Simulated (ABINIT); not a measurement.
Rb2Te (Fm-3m), treated twice.

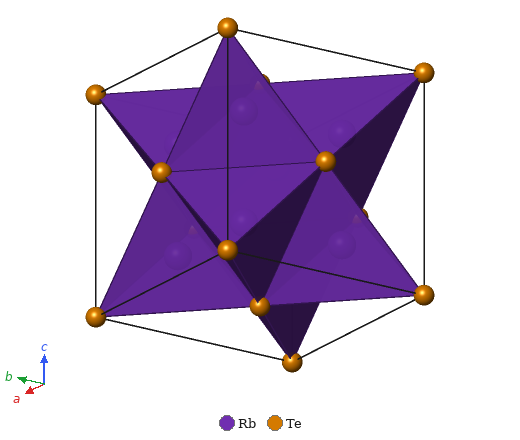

The structure (rubidium purple, tellurium orange). Some periodic images of atoms are drawn too.

```
Rb Te
1.0
     0.00000    4.28110    4.28110
     4.28110    0.00000    4.28110
     4.28110    4.28110    0.00000
Rb Te
2 1
Direct
  0.25000 0.25000 0.25000
  0.75000 0.75000 0.75000
  0.00000 0.00000 0.00000
```

The cell and positions are those that the Materials Project relaxed with its own functionals (PBE, PBE+U or r2SCAN), kept fixed. Spin-orbit coupling is left out unless a run names it.

The first (ABINIT, G0W0 on LDA, norm-conserving files, 2×2×2 mesh, 111 bands, screening to 87.1 eV, Godby-Needs plasmon pole) moved the gap on the mesh from 1.65 eV to 2.83 eV.

**Question.** What gap does the second give (ABINIT, QSGW on LDA, norm-conserving files, 2×2×2 mesh, 111 bands, screening to 87.1 eV, Godby-Needs plasmon pole, carried to self-consistency)?

3.44 eV, that is +0.61 eV from the first. Updating levels and orbitals weakens the screening, and without vertex terms the gap overshoots.

The 2×2×2 mesh is coarse for this cell, which bears on the long-range parts of exchange and screening.

In the updated screening the q = 0 part is built from Kohn-Sham bands under a rigid shift, the other q from the quasiparticle levels.

Wall times in the study that this comes from, which may hold more runs than are used here (ABINIT, LDA, Rb2Te, 3 atoms, cutoff 39 Ha), all on 8 MPI ranks of Arm Neoverse V2, shared host:

| run | k-mesh | bands | screening cutoff | frequencies | runs | wall time |
| --- | --- | --- | --- | --- | --- | --- |
| SCF | 4×4×4 | – | – | – | 1 | 21 s |
| states at fixed density | 2×2×2 | 121 | – | – | 1 | 47 s |
| screening | 2×2×2 | 111 | 3.2 Ha | plasmon pole | 1 | 9.7 s |
| G0W0 self-energy | 2×2×2 | 111 | 3.2 Ha | plasmon pole | 1 | 5.8 s |
| QSGW self-energy, one cycle | 2×2×2 | 111 | 3.2 Ha | plasmon pole | 5 | 20 s each |
| screening, one cycle | 2×2×2 | 111 | 3.2 Ha | plasmon pole | 8 | 5.3 to 7.4 s each |

Each time is that of one step. Some steps read the files of earlier runs, which need not all be listed here.

[Paths, hosts, dates, memory and timing lines, banners, echoed tables and standing remarks are left out of the program output.]

[Logs are printed without paths, hosts, clocks, repeated set-up lines and the standing remarks that a program may print on its own settings, such as how far it seeks lower states.]

[Runs of the session that timed out or met a known fault of the program may be left out.]

[Hosts, paths, dates, database ids (printed as entryN), source tags and the programs' standing remarks are cut or masked in the printed files.]

[G0W0 gaps are taken among the corrected bands and points alone; a level outside them can change the order at an edge.]

[Where the unnamed code stands beside ABINIT at settings called matched, ABINIT's density can come from a denser mesh and the files from another edition; pairs whose starting gaps differed by over 0.03 eV were left out, so agreement reads better than it is.]
